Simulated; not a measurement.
# CH₆ClGeN: single points with varied inputs

How do the results and run time of CH₆ClGeN respond when the settings are drawn wide?

Program: an electronic-structure code, Gaussian basis. Level of theory: the settings change from run to run. These are calculated values, not measurements.

## 1. The molecule

The structure was relaxed beforehand with PBE0-D4 in a triple-zeta def2 set.

10 atoms, charge 0, spin multiplicity 1.

Atoms are counted from 1 here; the program's logs count them from 0.

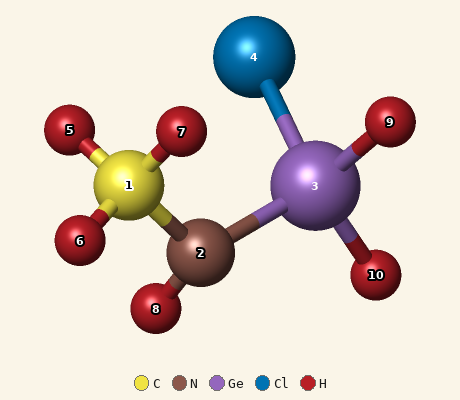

The geometry (carbon yellow, nitrogen brown, germanium purple, chlorine blue, hydrogen red); atoms are numbered from 1 in the order of the file.

## 2. SVWN5/cc-pVTZ-DK

Set apart from the defaults: multiplicity 3, coordinates scaled by 0.92, a point charge of 2.00 e beside it, the search for lower states set to full.

File in.yaml:

```yaml
crystal:
  periodic: [false, false, false]
  atoms:
    - {symbol: C, position_ang: [0.077489, 0.931575, -0.908759]}
    - {symbol: N, position_ang: [-0.579019, 0.394529, 0.123246]}
    - {symbol: Ge, position_ang: [0.129991, -0.825992, 1.012634]}
    - {symbol: Cl, position_ang: [0.504455, -2.449828, -0.102309]}
    - {symbol: H, position_ang: [0.128501, 0.331885, -1.718963]}
    - {symbol: H, position_ang: [-0.357823, 1.795939, -1.182499]}
    - {symbol: H, position_ang: [1.019157, 1.149277, -0.631401]}
    - {symbol: H, position_ang: [-1.475178, 0.242624, -0.070163]}
    - {symbol: H, position_ang: [1.390724, -0.383456, 1.458086]}
    - {symbol: H, position_ang: [-0.761847, -1.233566, 2.022886]}
basis:
  gaussian: {orbitals: cc-pVTZ-DK, point_charges: [{charge: 2.00, position_ang: [4.296, 0.821, 0.247]}]}
magnetization: {spin_polarized: true, initial_magnetization: 2}
hamiltonian: {xc: {name: SVWN5}}
scf: {lower_state_search: full}
output: {forces: true}
```

Run with:

```sh
> dft run in.yaml --threads 4 --pin off --events-out ev --progress --plain --max-ram 10444MiB
```

The log of the run, cut to the lines that bear on the results:

```text
Functional definition: SVWN5
  name "SVWN5"
  cite "Dirac, Proc. Camb. Phil. Soc. 26, 376 (1930) doi:10.1017/S0305004100016108"
  cite "Slater, Phys. Rev. 81, 385 (1951) doi:10.1103/PhysRev.81.385"
  cite "Vosko, Wilk & Nusair, Can. J. Phys. 58, 1200 (1980) doi:10.1139/p80-159"
[...]
1354 factors; their error is unknown
[...]
mean field -72143.11451642 eV, -2651.2105581190 hartree, gradient 3.6e-6 eV, S^2 2.001690; 18 other end points of the search recorded, 0 dependent functions left out
[...]
reference -72143.11455573 eV, -2651.2105595636 hartree; 35, 33 occupied and 186, 188 virtual orbitals, 1354 factors
Total energy: -72143.11455573 eV, -2651.2105595636 hartree
Relativity: scalar
Atom 0 at     0.077489     0.931575    -0.908759 Å, force    -0.047784     1.308358     2.179124 eV/Å
Atom 1 at    -0.579019     0.394529     0.123246 Å, force     1.340780     2.514596    -1.633633 eV/Å
Atom 2 at     0.129991    -0.825992     1.012634 Å, force     2.558234    -2.798758     4.498692 eV/Å
Atom 3 at     0.504455    -2.449828    -0.102309 Å, force     0.338390    -2.081791    -2.081967 eV/Å
Atom 4 at     0.128501     0.331885    -1.718963 Å, force    -0.031724    -2.511309    -3.585879 eV/Å
Atom 5 at    -0.357823     1.795939    -1.182499 Å, force    -2.078288     3.487692    -1.699299 eV/Å
Atom 6 at     1.019157     1.149277    -0.631401 Å, force     5.774573    -0.137990     1.160152 eV/Å
Atom 7 at    -1.475178     0.242624    -0.070163 Å, force    -5.855386    -0.317992    -0.740262 eV/Å
Atom 8 at     1.390724    -0.383456     1.458086 Å, force     2.658741     1.126625     0.592670 eV/Å
Atom 9 at    -0.761847    -1.233566     2.022886 Å, force    -1.982337    -0.636831     1.636537 eV/Å
Dipole moment:    -2.153032    -0.563922    -0.094331 e Å
```

Wall time 19 s (4 threads of Intel Xeon at 2.80GHz, shared host); peak memory 0.78 GiB.

Largest force 5.911 eV/Å, dipole 10.70 D, ⟨S²⟩ 2.002.

## 3. wB97X/def2-mTZVP

Options: finite nuclei.

File in.yaml:

```yaml
crystal:
  periodic: [false, false, false]
  atoms:
    - {symbol: C, position_ang: [0.084227, 1.012581, -0.987781]}
    - {symbol: N, position_ang: [-0.629369, 0.428835, 0.133963]}
    - {symbol: Ge, position_ang: [0.141295, -0.897817, 1.100689]}
    - {symbol: Cl, position_ang: [0.548320, -2.662856, -0.111205]}
    - {symbol: H, position_ang: [0.139675, 0.360744, -1.868438]}
    - {symbol: H, position_ang: [-0.388938, 1.952107, -1.285324]}
    - {symbol: H, position_ang: [1.107779, 1.249214, -0.686305]}
    - {symbol: H, position_ang: [-1.603454, 0.263722, -0.076265]}
    - {symbol: H, position_ang: [1.511656, -0.416800, 1.584876]}
    - {symbol: H, position_ang: [-0.828094, -1.340833, 2.198789]}
basis:
  gaussian: {orbitals: def2-mTZVP, nuclear_model: gaussian}
hamiltonian: {xc: {name: wB97X}}
```

Same command.

The log of the run, cut to the lines that bear on the results:

```text
Functional definition: wB97X
  name "wB97X"
  cite "Chai & Head-Gordon, J. Chem. Phys. 128, 084106 (2008) doi:10.1063/1.2834918"
  cite "Becke, J. Chem. Phys. 107, 8554 (1997) doi:10.1063/1.475007"
[...]
  # The coefficients of nought are those of the uniform gas.
[...]
      + exact_x_lr(omega)
[...]
      + integral(e_c_pw_opposite_spin*poly(b97_u_opposite, 1, cos1, cos2, cos3, cos4))
1074 factors; integrals over basis functions are off by at most 1.0e-3 eV
317 factors; integrals over basis functions are off by at most 5.4e-6 eV
[...]
mean field -71668.15874555 eV, -2633.7562554763 hartree, gradient 5.1e-5 eV, S^2 0.000000; 0 other end points of the search recorded, 0 dependent functions left out
reference -71668.15871233 eV, -2633.7562542555 hartree; 34, 34 occupied and 80, 80 virtual orbitals, 1074 factors
Total energy: -71668.15871233 eV, -2633.7562542555 hartree
```

Wall time 2.5 s (4 threads of Intel Xeon at 2.80GHz, shared host); peak memory 0.35 GiB.

## 4. SVWN5/STO-3G

This run has multiplicity 3, high accuracy.

in.yaml: that of step 3 with these lines changed.

```diff
@@ -14,3 +14,6 @@
 basis:
-  gaussian: {orbitals: def2-mTZVP, nuclear_model: gaussian}
-hamiltonian: {xc: {name: wB97X}}
+  gaussian: {orbitals: STO-3G}
+magnetization: {spin_polarized: true, initial_magnetization: 2}
+hamiltonian: {xc: {name: SVWN5}}
+accuracy: high
+output: {forces: true}
```

The command is unchanged.

The log of the run, cut to the lines that bear on the results:

```text
Functional definition: SVWN5
  name "SVWN5"
  cite "Dirac, Proc. Camb. Phil. Soc. 26, 376 (1930) doi:10.1017/S0305004100016108"
  cite "Slater, Phys. Rev. 81, 385 (1951) doi:10.1103/PhysRev.81.385"
  cite "Vosko, Wilk & Nusair, Can. J. Phys. 58, 1200 (1980) doi:10.1139/p80-159"
[...]
790 factors; integrals over basis functions are off by at most 3.3e-9 eV
[...]
mean field -70683.97670484 eV, -2597.5882325826 hartree, gradient 9.6e-8 eV, S^2 2.000931; 8 other end points of the search recorded, 0 dependent functions left out
[...]
reference -70683.97670726 eV, -2597.5882326715 hartree; 35, 33 occupied and 8, 10 virtual orbitals, 790 factors
Total energy: -70683.97670726 eV, -2597.5882326715 hartree
Atom 0 at     0.084227     1.012581    -0.987781 Å, force     0.303084     0.659136    -0.059818 eV/Å
Atom 1 at    -0.629369     0.428835     0.133963 Å, force     1.707867     0.471948     1.940593 eV/Å
Atom 2 at     0.141295    -0.897817     1.100689 Å, force    -0.609859     3.491032     3.072052 eV/Å
Atom 3 at     0.548320    -2.662856    -0.111205 Å, force     1.664184    -6.023371    -3.518710 eV/Å
Atom 4 at     0.139675     0.360744    -1.868438 Å, force    -0.111933    -0.501121    -0.413370 eV/Å
Atom 5 at    -0.388938     1.952107    -1.285324 Å, force    -0.366389     0.465202    -0.262689 eV/Å
Atom 6 at     1.107779     1.249214    -0.686305 Å, force     0.479988    -0.020699     0.178981 eV/Å
Atom 7 at    -1.603454     0.263722    -0.076265 Å, force    -2.337374    -0.038988    -0.523729 eV/Å
Atom 8 at     1.511656    -0.416800     1.584876 Å, force    -1.855305     0.063540     0.185396 eV/Å
Atom 9 at    -0.828094    -1.340833     2.198789 Å, force     1.125736     1.433322    -0.598706 eV/Å
Dipole moment:    -0.335123     0.892356    -0.033461 e Å
```

Run time: 3 s. Hardware: 4 threads of Intel Xeon at 2.80GHz, shared host.

Largest force 7.172 eV/Å, dipole 4.58 D, ⟨S²⟩ 2.001.

## 5. BHLYP/def2-TZVP

This run has atoms shaken by 0.03 Å, a point charge of -1.00 e beside it, the search for lower states set to light.

File in.yaml:

```yaml
crystal:
  periodic: [false, false, false]
  atoms:
    - {symbol: C, position_ang: [0.053452, 1.039022, -1.040067]}
    - {symbol: N, position_ang: [-0.686904, 0.455092, 0.160840]}
    - {symbol: Ge, position_ang: [0.156924, -0.830631, 1.035738]}
    - {symbol: Cl, position_ang: [0.540714, -2.625069, -0.070536]}
    - {symbol: H, position_ang: [0.081399, 0.360532, -1.869326]}
    - {symbol: H, position_ang: [-0.393391, 1.947521, -1.274603]}
    - {symbol: H, position_ang: [1.079401, 1.273180, -0.672809]}
    - {symbol: H, position_ang: [-1.589358, 0.265558, -0.106892]}
    - {symbol: H, position_ang: [1.486988, -0.358603, 1.592923]}
    - {symbol: H, position_ang: [-0.868789, -1.365393, 2.183224]}
basis:
  gaussian: {orbitals: def2-TZVP, point_charges: [{charge: -1.00, position_ang: [6.356, -0.693, 0.362]}]}
hamiltonian: {xc: {name: BHLYP}}
scf: {lower_state_search: light}
output: {forces: true}
```

The command is unchanged.

The log of the run, cut to the lines that bear on the results:

```text
Functional definition: BHLYP
  name "BHLYP"
  cite "Becke, J. Chem. Phys. 98, 1372 (1993) doi:10.1063/1.464304"
  cite "Becke, Phys. Rev. A 38, 3098 (1988) doi:10.1103/PhysRevA.38.3098"
  cite "Lee, Yang & Parr, Phys. Rev. B 37, 785 (1988) doi:10.1103/PhysRevB.37.785"
[...]
1403 factors; their error is unknown
[...]
mean field -71665.97515309 eV, -2633.6760099335 hartree, gradient 3.1e-5 eV, S^2 0.000000; 0 other end points of the search recorded, 0 dependent functions left out
[...]
reference -71665.97534145 eV, -2633.6760168556 hartree; 34, 34 occupied and 149, 149 virtual orbitals, 1403 factors
Total energy: -71665.97534145 eV, -2633.6760168556 hartree
Atom 0 at     0.053452     1.039022    -1.040067 Å, force     0.937970    -1.203194     2.920810 eV/Å
Atom 1 at    -0.686904     0.455092     0.160840 Å, force     2.395762     1.739281    -1.802667 eV/Å
Atom 2 at     0.156924    -0.830631     1.035738 Å, force    -0.648403    -1.194794     2.428855 eV/Å
Atom 3 at     0.540714    -2.625069    -0.070536 Å, force     0.077500    -0.374285    -0.488271 eV/Å
Atom 4 at     0.081399     0.360532    -1.869326 Å, force     0.102170    -0.134429    -0.343960 eV/Å
Atom 5 at    -0.393391     1.947521    -1.274603 Å, force    -0.781976     1.373856    -0.640085 eV/Å
Atom 6 at     1.079401     1.273180    -0.672809 Å, force    -0.780129    -0.321381    -0.670504 eV/Å
Atom 7 at    -1.589358     0.265558    -0.106892 Å, force    -2.181224    -0.552533    -0.368621 eV/Å
Atom 8 at     1.486988    -0.358603     1.592923 Å, force     0.016219     0.071402    -0.117978 eV/Å
Atom 9 at    -0.868789    -1.365393     2.183224 Å, force     0.886243     0.565210    -0.921629 eV/Å
Dipole moment:     0.086227     0.425044    -0.109780 e Å
```

It took 2.4 s on 4 threads of Intel Xeon at 2.80GHz, shared host; peak memory 0.52 GiB.

Largest force 3.466 eV/Å, dipole 2.15 D.

## 6. wB97M-V/aug-pcseg-2

Set apart from the defaults: atoms shaken by 0.08 Å, high accuracy.

File in.yaml:

```yaml
crystal:
  periodic: [false, false, false]
  atoms:
    - {symbol: C, position_ang: [0.027602, 1.064340, -1.234369]}
    - {symbol: N, position_ang: [-0.578594, 0.410193, 0.045345]}
    - {symbol: Ge, position_ang: [0.154903, -1.025436, 1.135830]}
    - {symbol: Cl, position_ang: [0.586614, -2.637407, -0.039906]}
    - {symbol: H, position_ang: [0.191760, 0.322666, -1.918209]}
    - {symbol: H, position_ang: [-0.406785, 1.968510, -1.165950]}
    - {symbol: H, position_ang: [1.110536, 1.338046, -0.640963]}
    - {symbol: H, position_ang: [-1.550001, 0.157746, -0.325206]}
    - {symbol: H, position_ang: [1.412042, -0.403230, 1.425865]}
    - {symbol: H, position_ang: [-1.020894, -1.351668, 2.147300]}
basis:
  gaussian: {orbitals: aug-pcseg-2}
hamiltonian: {xc: {name: wB97M-V}}
accuracy: high
```

The command is unchanged.

The log of the run, cut to the lines that bear on the results:

```text
Functional definition: wB97M-V
  name "wB97M-V"
  cite "Mardirossian & Head-Gordon, J. Chem. Phys. 144, 214110 (2016) doi:10.1063/1.4952647"
  cite "Becke, J. Chem. Phys. 107, 8554 (1997) doi:10.1063/1.475007"
  cite "Vydrov & Van Voorhis, J. Chem. Phys. 133, 244103 (2010) doi:10.1063/1.3521275"
  # Of w^i u^j: cxij and so on, Table III.
[...]
  gx(w, u) = 1 - cx + cx01*u + cx10*w
  gss(w, u) = css00 + css04*u^4 + css10*w + css20*w^2 + css43*w^4*u^3
  gos(w, u) = cos00 + cos10*w + (cos20 + cos21*u)*w^2 + (cos60 + cos61*u)*w^6
[...]
      + integral(e_c_pw_mod_opposite_spin*gos(b97_w_opposite, b97_u_opposite)) + vv10(b, c)
5087 factors; integrals over basis functions are off by at most 4.5e-9 eV
870 factors; integrals over basis functions are off by at most 2.0e-9 eV
[...]
mean field -71662.16433973 eV, -2633.5359651254 hartree, gradient 6.7e-8 eV, S^2 0.000000; 0 other end points of the search recorded, 0 dependent functions left out
reference -71662.16434913 eV, -2633.5359654710 hartree; 34, 34 occupied and 305, 305 virtual orbitals, 5087 factors
Total energy: -71662.16434913 eV, -2633.5359654710 hartree
```

Wall time 62 s (4 threads of Intel Xeon at 2.80GHz, shared host); peak memory 4.9 GiB.

[end of part 1 of 2]
